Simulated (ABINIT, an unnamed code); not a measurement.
# A GW run on ZrSe2 (P-3m1) in ABINIT, with inputs changed

What do changed inputs do to GW on ZrSe2 (P-3m1)?

Method: PBE and many-body steps on it, plane waves, in ABINIT 10.8.3.

### 1. The starting structure

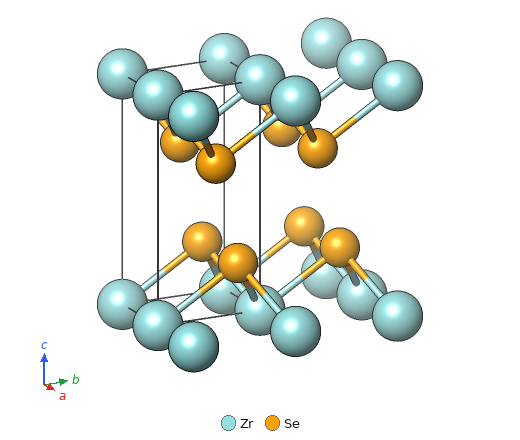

The starting structure, seen slightly off an axis (zirconium light teal, selenium orange). 2×2×1 cells are drawn. Bonds to atoms that aren't drawn are left out. Some periodic images of atoms are drawn too.

 The runs that relaxed it are not among those shown.

### 2. Screening, 3×3×2 mesh, 219 bands, screening to 176.9 eV

This step: ABINIT 10.8.3; RPA screening on PBE, plane waves, norm-conserving pseudopotentials.

The RPA dielectric matrix is built and inverted for each q.

File run.abi:

```
acell 3*1.0 Angstrom
rprim 
  3.765999999623 0.000000000087 0.000000000000
  -1.882999999887 3.261451670282 0.000000000000
  0.000000000000 0.000000000000 6.150000000000
ntypat 2
znucl 40 34
natom 3
typat 1 2 2
xred 
  -0.000000000000 -0.000000000000 0.000000000000
  0.666666666667 0.333333333333 0.741954167904
  0.333333333333 0.666666666667 0.258045832096
pp_dirpath "pseudos"
pseudos "Zr.upf, Se.upf"
ecut 39
ngkpt 3 3 2
nshiftk 1
shiftk 0 0 0
kptopt 1
chksymbreak 0
istwfk *1
occopt 1
irdwfk 1
optdriver 3
nband 219
ecuteps 6.5
inclvkb 2
awtr 1
symchi 1
indata_prefix "in"
outdata_prefix "out"
tmpdata_prefix "tmp"
```

Launch:

```console
OMP_NUM_THREADS=1 mpirun -n 8 abinit run.abi > log
```

The program printed:

```text
.Version 10.8.3 of ABINIT. v10.8.2 released Aug 2026.

 Symmetries : space group P-3 m 1 (#164); Bravais hP (primitive hexag.)
[... echo of the input left out ...]
== DATASET  1 ==================================================================
-   mpi_nproc: 8, omp_nthreads: 1 (-1 if OMP is not activated)

--- !DatasetInfo
iteration_state: {dtset: 1, }
dimensions: {natom: 3, nkpt: 6, mband: 219, nsppol: 1, nspinor: 1, nspden: 1, mpw: 5958, }
cutoff_energies: {ecut:  39.0, pawecutdg:  -1.0, }
electrons: {nelect:   4.40000000E+01, charge:   0.00000000E+00, occopt:   1.00000000E+00, tsmear:   1.00000000E-02, }

 SCREENING: Calculation of the susceptibility and dielectric matrices

 Based on a program developped by R.W. Godby, V. Olevano, G. Onida, and L. Reining.
 Incorporated in ABINIT by V. Olevano, G.-M. Rignanese, and M. Torrent.
.Using double precision arithmetic ; gwpc =  8

[... cell and pseudopotentials left out ...]
--------------------------------------------------------------------------------

 ==== K-mesh for the wavefunctions ====
 Number of points in the irreducible wedge :     6
[... list of points left out ...]
 Together with 12 symmetry operations and time-reversal symmetry
 yields    18 points in the full Brillouin Zone.

 ==== Q-mesh for the screening function ====
 Number of points in the irreducible wedge :     6
[... list of points left out ...]
 Together with 12 symmetry operations and time-reversal symmetry
 yields    18 points in the full Brillouin Zone.

 setmesh: FFT mesh size selected  =    25x   25x   45
          total number of points  =        28125

 vcoul_init : cutoff-mode = AUXILIARY_FUNCTION
 q-points for optical limit:   1
     1)      0.000010    0.000020    0.000030

- screening: taking advantage of time-reversal symmetry
- Maximum band index for partially occupied states nbvw = 22
- Remaining bands to be divided among processors   nbcw = 197
- Number of bands treated by each node ~24

 Number of electrons calculated from density =   44.0000; Expected =   44.0000
 average of density, n =  0.086316
 r_s =    1.4037
 omega_plasma =   28.3400 [eV]

 calculating chi0 at frequencies [eV] :
  1    0.000000E+00    0.000000E+00
  2    0.000000E+00    2.834004E+01

--------------------------------------------------------------------------------
  q-point number  1        q = ( 0.000000, 0.000000, 0.000000) [r.l.u.]
--------------------------------------------------------------------------------
[... chi0 elements left out ...]
 For q-point:  0.000010 0.000020 0.000030
  dielectric constant =  33.1680
  dielectric constant without local fields =  38.2726

  Average fulfillment of the sum rule on Im[epsilon] for q-point    1 :     75.44  [%]
[... wings left out ...]
  q-point number  2        q = ( 0.333333, 0.000000, 0.000000) [r.l.u.]
--------------------------------------------------------------------------------
[... chi0 elements left out ...]
  Average fulfillment of the sum rule on Im[epsilon] for q-point    2 :     79.48  [%]

 [... 4 further q-points ...]
```

It took 30 s on 8 MPI ranks of Arm Neoverse V2, shared host; peak memory 1.9 GiB.

Numbers from this step:

| Quantity | Value |
| --- | --- |
| ε∞ with local fields, on this mesh, along the program's q direction | 33.17 |
| the same without local fields | 38.27 |
| plasma frequency | 28.34 eV |
| plane waves in the screening matrix | 391 |

Local fields lower ε∞ by 13 %. On a Γ-centred mesh this coarse the value itself is usually too large, while a short band sum pulls it down.

### 3. Base

The self-energy is evaluated for the states that the input lists, and the levels follow from it, in one-shot runs by the linearised quasiparticle equation.

This step: G0W0 on PBE, plane waves, norm-conserving pseudopotentials.

run.abi, as its differences from that of step 2:

```diff
@@ -24,8 +24,17 @@
 irdwfk 1
-optdriver 3
+optdriver 4
 nband 219
+gwcalctyp 0
+ecutsigx 39
+symsigma 1
+nkptgw 2
+kptgw 
+  0.0000000000 0.0000000000 0.0000000000
+  0.3333333333 0.0000000000 0.5000000000
+bdgw 
+  20 24
+  21 24
 ecuteps 6.5
-inclvkb 2
-awtr 1
-symchi 1
+irdscr 1
+ppmodel 1
 indata_prefix "in"
```

The program printed:

```text
.Version 10.8.3 of ABINIT. v10.8.2 released Aug 2026.

 Symmetries : space group P-3 m 1 (#164); Bravais hP (primitive hexag.)
[... echo of the input left out ...]
== DATASET  1 ==================================================================
-   mpi_nproc: 8, omp_nthreads: 1 (-1 if OMP is not activated)

--- !DatasetInfo
iteration_state: {dtset: 1, }
dimensions: {natom: 3, nkpt: 6, mband: 219, nsppol: 1, nspinor: 1, nspden: 1, mpw: 5958, }
cutoff_energies: {ecut:  39.0, pawecutdg:  -1.0, }
electrons: {nelect:   4.40000000E+01, charge:   0.00000000E+00, occopt:   1.00000000E+00, tsmear:   1.00000000E-02, }

 SIGMA: Calculation of the GW corrections

 Based on a program developped by R.W. Godby, V. Olevano, G. Onida, and L. Reining.
 Incorporated in ABINIT by V. Olevano, G.-M. Rignanese, and M. Torrent.
.Using double precision arithmetic ; gwpc =  8

[... cell and pseudopotentials left out ...]
--------------------------------------------------------------------------------

 ==== K-mesh for the wavefunctions ====
 Number of points in the irreducible wedge :     6
[... list of points left out ...]
 Together with 12 symmetry operations and time-reversal symmetry
 yields    18 points in the full Brillouin Zone.

 ==== Q-mesh for screening function ====
 Number of points in the irreducible wedge :     6
[... list of points left out ...]
 Together with 12 symmetry operations and time-reversal symmetry
 yields    18 points in the full Brillouin Zone.

 vcoul_init : cutoff-mode = AUXILIARY_FUNCTION
 q-points for optical limit:   1
     1)      0.000010    0.000020    0.000030
 setmesh: FFT mesh size selected  =    36x   36x   72
          total number of points  =        93312

 Number of electrons calculated from density =   44.0000; Expected =   44.0000
 average of density, n =  0.086316
 r_s =    1.4037
 omega_plasma =   28.3400 [eV]

 === KS Band Gaps ===
  >>>> For spin  1
   Minimum direct gap =   1.0175 [eV], located at k-point      :   0.0000  0.0000  0.0000
   Fundamental gap    =   0.4718 [eV], Top of valence bands at :   0.0000  0.0000  0.0000
                                       Bottom of conduction at :   0.3333  0.0000  0.5000
 SIGMA fundamental parameters:
 PLASMON POLE MODEL  1
 number of plane-waves for SigmaX                 5907
 number of plane-waves for SigmaC and W            391
 number of plane-waves for wavefunctions          5907
 number of bands                                   219
 number of independent spin polarizations            1
 number of spinorial components                      1
 number of k-points in IBZ                           6
 number of q-points in IBZ                           6
 number of symmetry operations                      12
 number of k-points in BZ                           18
 number of q-points in BZ                           18
 number of frequencies for dSigma/dE                 9
 frequency step for dSigma/dE [eV]                0.25
 number of omega for Sigma on real axis              0
 max omega for Sigma on real axis  [eV]           0.00
 zcut for avoiding poles [eV]                     0.10

 EPSILON^-1 parameters (SCR file):
 dimension of the eps^-1 matrix on file            391
 dimension of the eps^-1 matrix used               391
 number of plane-waves for wavefunctions          5907
 number of bands                                   219
 number of q-points in IBZ                           6
 number of frequencies                               2
 number of real frequencies                          1
 number of imag frequencies                          1

 matrix elements of self-energy operator (all in [eV])

 Perturbative Calculation

--- !SelfEnergy_ee
iteration_state: {dtset: 1, }
kpoint     : [   0.000,    0.000,    0.000, ]
spin       : 1
KS_gap     :    1.017
QP_gap     :    2.527
Delta_QP_KS:    1.509
data: !SigmaeeData |
     Band     E0 <VxcDFT>   SigX SigC(E0)      Z dSigC/dE  Sig(E)    E-E0       E
       20   5.323 -14.283 -17.553   1.896   0.788  -0.269 -15.365  -1.083   4.240
       21   5.323 -14.283 -17.553   1.896   0.788  -0.269 -15.365  -1.083   4.240
       22   5.361 -14.154 -17.165   1.712   0.787  -0.270 -15.177  -1.023   4.339
       23   6.379 -13.953  -8.204  -5.127   0.781  -0.280 -13.467   0.486   6.865
       24   6.379 -13.953  -8.204  -5.127   0.781  -0.280 -13.467   0.486   6.865

--- !SelfEnergy_ee
iteration_state: {dtset: 1, }
kpoint     : [   0.333,    0.000,    0.500, ]
spin       : 1
KS_gap     :    1.575
QP_gap     :    2.760
Delta_QP_KS:    1.185
data: !SigmaeeData |
     Band     E0 <VxcDFT>   SigX SigC(E0)      Z dSigC/dE  Sig(E)    E-E0       E
       21   4.146 -13.339 -16.552   1.981   0.784  -0.276 -14.304  -0.965   3.180
       22   4.258 -13.675 -16.777   1.894   0.785  -0.275 -14.622  -0.948   3.310
       23   5.833 -13.008  -8.243  -4.464   0.788  -0.269 -12.771   0.237   6.070
       24   7.752 -14.875  -8.837  -5.476   0.769  -0.301 -14.443   0.432   8.184

== END DATASET(S) ==============================================================
================================================================================

 -outvars: echo values of variables after computation  --------
           etotal      0.0000000000E+00
            nband         219
             nkpt           6
          spgroup         164
 [... the other variables as echoed above ...]

 Calculation completed.
```

Run time: 16 s. Hardware: 8 MPI ranks; peak memory 1.8 GiB; 2.1 min of CPU time.

Numbers from this step:

```
G0W0 gap on the points computed              : 1.731 eV
starting gap on the mesh                     : 0.4718 eV
k of the valence top                         : 0, 0, 0
k of the conduction bottom                   : 0.3333, 0, 0.5
Z at the valence top                         : 0.787
Z at the conduction bottom                   : 0.788
least direct G0W0 gap on the computed points : 2.526 eV
```

The gap on the mesh goes from 0.47 eV to 1.73 eV, a correction of +1.26 eV.

### 4. Broadening of the poles

run.abi, as its differences from that of step 3:

```diff
@@ -39,2 +39,3 @@
 ppmodel 1
+zcut 0.5 eV
 indata_prefix "in"
```

The program printed:

```text
.Version 10.8.3 of ABINIT. v10.8.2 released Aug 2026.

 Symmetries : space group P-3 m 1 (#164); Bravais hP (primitive hexag.)
[... echo of the input left out ...]
== DATASET  1 ==================================================================
-   mpi_nproc: 8, omp_nthreads: 1 (-1 if OMP is not activated)

--- !DatasetInfo
iteration_state: {dtset: 1, }
dimensions: {natom: 3, nkpt: 6, mband: 219, nsppol: 1, nspinor: 1, nspden: 1, mpw: 5958, }
cutoff_energies: {ecut:  39.0, pawecutdg:  -1.0, }
electrons: {nelect:   4.40000000E+01, charge:   0.00000000E+00, occopt:   1.00000000E+00, tsmear:   1.00000000E-02, }

 SIGMA: Calculation of the GW corrections

 Based on a program developped by R.W. Godby, V. Olevano, G. Onida, and L. Reining.
 Incorporated in ABINIT by V. Olevano, G.-M. Rignanese, and M. Torrent.
.Using double precision arithmetic ; gwpc =  8

[... cell and pseudopotentials left out ...]
--------------------------------------------------------------------------------

 ==== K-mesh for the wavefunctions ====
 Number of points in the irreducible wedge :     6
[... list of points left out ...]
 Together with 12 symmetry operations and time-reversal symmetry
 yields    18 points in the full Brillouin Zone.

 ==== Q-mesh for screening function ====
 Number of points in the irreducible wedge :     6
[... list of points left out ...]
 Together with 12 symmetry operations and time-reversal symmetry
 yields    18 points in the full Brillouin Zone.

 vcoul_init : cutoff-mode = AUXILIARY_FUNCTION
 q-points for optical limit:   1
     1)      0.000010    0.000020    0.000030
 setmesh: FFT mesh size selected  =    36x   36x   72
          total number of points  =        93312

 Number of electrons calculated from density =   44.0000; Expected =   44.0000
[...]
number of omega for Sigma on real axis              0
 max omega for Sigma on real axis  [eV]           0.00
 zcut for avoiding poles [eV]                     0.50

 EPSILON^-1 parameters (SCR file):
 dimension of the eps^-1 matrix on file            391
 dimension of the eps^-1 matrix used               391
 number of plane-waves for wavefunctions          5907
 number of bands                                   219
 number of q-points in IBZ                           6
 number of frequencies                               2
 number of real frequencies                          1
 number of imag frequencies                          1

 matrix elements of self-energy operator (all in [eV])

 Perturbative Calculation

--- !SelfEnergy_ee
iteration_state: {dtset: 1, }
kpoint     : [   0.000,    0.000,    0.000, ]
spin       : 1
KS_gap     :    1.017
QP_gap     :    2.527
Delta_QP_KS:    1.509
data: !SigmaeeData |
     Band     E0 <VxcDFT>   SigX SigC(E0)      Z dSigC/dE  Sig(E)    E-E0       E
       20   5.323 -14.283 -17.553   1.896   0.788  -0.269 -15.365  -1.083   4.240
       21   5.323 -14.283 -17.553   1.896   0.788  -0.269 -15.365  -1.083   4.240
       22   5.361 -14.154 -17.165   1.712   0.787  -0.270 -15.177  -1.023   4.339
[...]
--- !SelfEnergy_ee
iteration_state: {dtset: 1, }
kpoint     : [   0.333,    0.000,    0.500, ]
spin       : 1
KS_gap     :    1.575
QP_gap     :    2.760
Delta_QP_KS:    1.185
data: !SigmaeeData |
     Band     E0 <VxcDFT>   SigX SigC(E0)      Z dSigC/dE  Sig(E)    E-E0       E
[...]
23   5.833 -13.008  -8.243  -4.464   0.788  -0.269 -12.771   0.237   6.070
       24   7.752 -14.875  -8.837  -5.476   0.770  -0.298 -14.442   0.433   8.185

== END DATASET(S) ==============================================================
================================================================================

 -outvars: echo values of variables after computation  --------
           etotal      0.0000000000E+00
            nband         219
             nkpt           6
          spgroup         164
 [... the other variables as echoed above ...]

 Calculation completed.
```

Wall time 16 s (8 MPI ranks); peak memory 1.8 GiB.

This step gave:

```yaml
g0w0_gap_on_the_points_computed: 1.731 eV
starting_gap_on_the_mesh: 0.4718 eV
k_of_the_valence_top: 0, 0, 0
k_of_the_conduction_bottom: 0.3333, 0, 0.5
z_at_the_valence_top: 0.787
z_at_the_conduction_bottom: 0.788
least_direct_g0w0_gap_on_the_computed_points: 2.526 eV
```

Against G0W0 in ABINIT (3×3×2 mesh, 219 bands, screening to 176.9 eV, Godby-Needs plasmon pole), the gap moves by +0.000 eV.

(Continued in part 2 of 2.)

[Paths, hosts, dates, memory and timing lines, banners, echoed tables and standing remarks are left out of the program output.]

[Logs are printed without paths, hosts, clocks, repeated set-up lines and the standing remarks that a program may print on its own settings, such as how far it seeks lower states.]

[Runs of the session that timed out or met a known fault of the program may be left out.]

[Hosts, paths, dates, database ids (printed as entryN), source tags and the programs' standing remarks are cut or masked in the printed files.]

[G0W0 gaps are taken among the corrected bands and points alone; a level outside them can change the order at an edge.]

[Where the unnamed code stands beside ABINIT at settings called matched, ABINIT's density can come from a denser mesh and the files from another edition; pairs whose starting gaps differed by over 0.03 eV were left out, so agreement reads better than it is.]
